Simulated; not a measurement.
# BF3: geometry relaxation

BF3, computed with RKS PBE0-D4/def2-TZVP.

Figures and captions count atoms from 1; the log counts them from 0 in places.

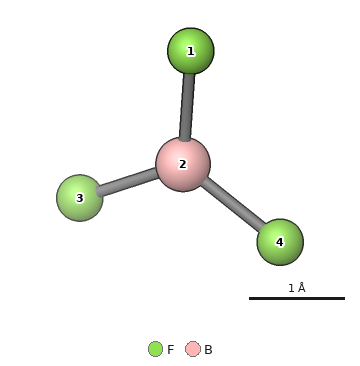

*The structure as given in the input (ball-and-stick view, seen at a tilt; atoms are numbered from 1 in the order of the input).*

Results in brief:

| quantity | value |
| --- | --- |
| outcome | converged |
| total energy | −8827.1254 eV |
| mean-field energy | −8827.0924 eV |
| dispersion energy | −0.0330 eV |
| SCF solution under orbital rotations | stable |
| largest force (length of the vector) at the end | 0.003 eV/Å |
| dipole moment | 0.00 D |
| hardware | 4 threads of Arm Neoverse V1, 23 GiB of memory available, shared host |
| wall time | 2.7 s (CPU time 9.3 s) |
| peak memory | 0.45 GiB |

Input:
```yaml
crystal:
  periodic: [false, false, false]
  atoms:
    - {symbol: F, position_ang: [-0.807965, 0.867288, 1.270669]}
    - {symbol: B, position_ang: [0.033715, -0.126952, 1.114602]}
    - {symbol: F, position_ang: [1.325690, 0.101225, 1.116659]}
    - {symbol: F, position_ang: [-0.415157, -1.354717, 1.003392]}
basis:
  gaussian: {orbitals: def2-TZVP}
hamiltonian: {xc: pbe0, dispersion: d4}
relax: {f_tol: 0.005, max_steps: 200}
```

Command:
```bash
dft run in.yaml --threads 4 --pin off --events-out ev --progress --plain --max-ram 9574MiB
```

The program's output:
```
Functional definition: PBE0
  name "PBE0"
  cite "Adamo & Barone, J. Chem. Phys. 110, 6158 (1999) doi:10.1063/1.478522"
  cite "Perdew, Burke & Ernzerhof, Phys. Rev. Lett. 77, 3865 (1996) doi:10.1103/PhysRevLett.77.3865"
  parent pbe
  parameter a = 0.25
  parameter kappa = 0.804
  parameter beta = 0.06672455060314922
  exchange = (1 - a)*pbe_x(kappa = kappa, mu = beta*pi^2/3) + a*exact_x
  correlation = pbe_c(beta = beta)
637 factors; their error is unknown
mean field evaluation 1: about -8824.5407 eV, gradient 4.5e1 eV
mean field evaluation 2: about -8822.5292 eV, gradient 6.1e1 eV
mean field evaluation 4: about -8827.0523 eV, gradient 4.1e-1 eV
mean field evaluation 8: about -8827.0904 eV, gradient 1.2e-3 eV
mean field -8827.09038291 eV, -324.3895883551 hartree, gradient 1.2e-5 eV, S^2 0.000000; 0 other end points of the search recorded, 0 dependent functions left out
the calculation of the forces begins
reference -8827.09040616 eV, -324.3895892096 hartree; 16, 16 occupied and 108, 108 virtual orbitals, 637 factors
relax step   1: F+E_penalty+E_count = -8827.12335222 eV  Δ(F+E_penalty+E_count) = +0.000e0 eV  max|allowed force component| = 2.499e-1 eV/Å  Δτ_max = 0.0000 Å  (24 SCF iters, accepted)
these checks for a lower state are left out or cut short: starts, cluster_reference, orbital_swaps, neighbouring_geometries, increment
637 factors; their error is unknown
mean field evaluation 16: about -8826.7255 eV, gradient 6.6e-1 eV
mean field -8826.76455245 eV, -324.3776143066 hartree, gradient 1.3e-5 eV, S^2 0.000000; 0 other end points of the search recorded, 0 dependent functions left out
the calculation of the forces begins
reference -8826.76457563 eV, -324.3776151584 hartree; 16, 16 occupied and 108, 108 virtual orbitals, 637 factors
relax step   2: F+E_penalty+E_count = -8826.79751697 eV  Δ(F+E_penalty+E_count) = +3.258e-1 eV  max|allowed force component| = 3.338e0 eV/Å  Δτ_max = 0.1612 Å  (32 SCF iters, rejected (line search))
these checks for a lower state are left out or cut short: starts, cluster_reference, orbital_swaps, neighbouring_geometries, increment
637 factors; their error is unknown
mean field -8827.09240391 eV, -324.3896626255 hartree, gradient 1.3e-5 eV, S^2 0.000000; 0 other end points of the search recorded, 0 dependent functions left out
the calculation of the forces begins
reference -8827.09242717 eV, -324.3896634802 hartree; 16, 16 occupied and 108, 108 virtual orbitals, 637 factors
relax step   3: F+E_penalty+E_count = -8827.12537537 eV  Δ(F+E_penalty+E_count) = -2.023e-3 eV  max|allowed force component| = 3.302e-3 eV/Å  Δτ_max = 0.0118 Å  (27 SCF iters, accepted)
637 factors; their error is unknown
mean field evaluation 32: about -8827.0543 eV, gradient 1.6e-1 eV
```

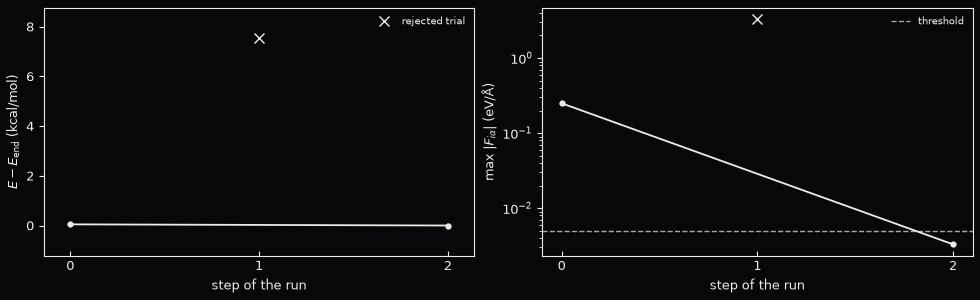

*Progress of the relaxation, step by step (the first geometry is step 0 here and step 1 in the log).*

The atom that moves furthest after the best rigid fit is B2 (0.012 Å). By element the largest moves are B 0.012 Å, F 0.004 Å. The energy falls by 0.05 kcal/mol in 2 geometry steps. Largest force component: 0.25 eV/Å at the start, 0.0033 eV/Å at the end. The line search rejected the trial step at point 1 (counted from 0) and went back. (Atoms are counted from 1 in the order of the input.)

```
mean field -8827.09240391 eV, -324.3896626255 hartree, gradient 2.5e-5 eV, S^2 0.000000; 1 other end points of the search recorded, 0 dependent functions left out
the calculation of the forces begins
reference -8827.09242717 eV, -324.3896634802 hartree; 16, 16 occupied and 108, 108 virtual orbitals, 637 factors
Total energy: -8827.12539863 eV, -324.3908751591 hartree
Atom 0 at    -0.807671     0.867247     1.266683 Å, force     0.002249    -0.002674    -0.000190 eV/Å
Atom 1 at     0.034069    -0.128290     1.126357 Å, force    -0.000048     0.000100    -0.000547 eV/Å
Atom 2 at     1.324923     0.101544     1.112746 Å, force    -0.003302    -0.000555     0.000225 eV/Å
Atom 3 at    -0.415038    -1.353657     0.999536 Å, force     0.001102     0.003129     0.000512 eV/Å
Dipole moment:    -0.000002    -0.000001     0.000034 e Å
```

Trajectory as extended XYZ (Å, eV, eV/Å), 3 frames, from step=1 to step=3:
```
4
Properties=species:S:1:pos:R:3:forces:R:3 step=1 energy=-8827.12335
F    -0.8080    0.8673    1.2707    0.0251  -0.0232  -0.0879
B     0.0337   -0.1270    1.1146    0.0073  -0.0281   0.2499
F     1.3257    0.1012    1.1167   -0.0447   0.0019  -0.0829
F    -0.4152   -1.3547    1.0034    0.0123   0.0495  -0.0791
4
Properties=species:S:1:pos:R:3:forces:R:3 step=2 energy=-8826.79752 accepted=F
F    -0.8108    0.8748    1.2175    0.3891  -0.5473   1.0537
B     0.0387   -0.1453    1.2747   -0.1037   0.3837  -3.3383
F     1.3259    0.1077    1.0633   -0.5092  -0.2247   1.1185
F    -0.4174   -1.3503    0.9499    0.2237   0.3883   1.1662
4
Properties=species:S:1:pos:R:3:forces:R:3 step=3 energy=-8827.12537
F    -0.8077    0.8672    1.2667    0.0022  -0.0027  -0.0002
B     0.0341   -0.1283    1.1264    0.0000   0.0001  -0.0005
F     1.3249    0.1015    1.1127   -0.0033  -0.0006   0.0002
F    -0.4150   -1.3537    0.9995    0.0011   0.0031   0.0005
```

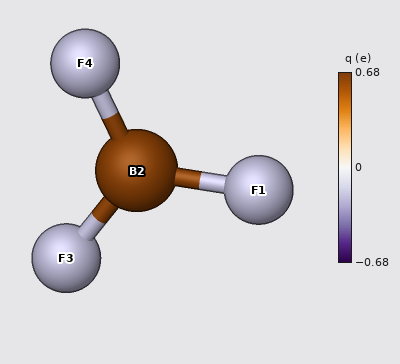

*Mulliken charges, as the colour of each atom (ball-and-stick view, seen at a tilt; atoms are numbered from 1 in the order of the input; Mulliken charges depend strongly on the basis).*

By element: F −0.22 and B +0.65 e.
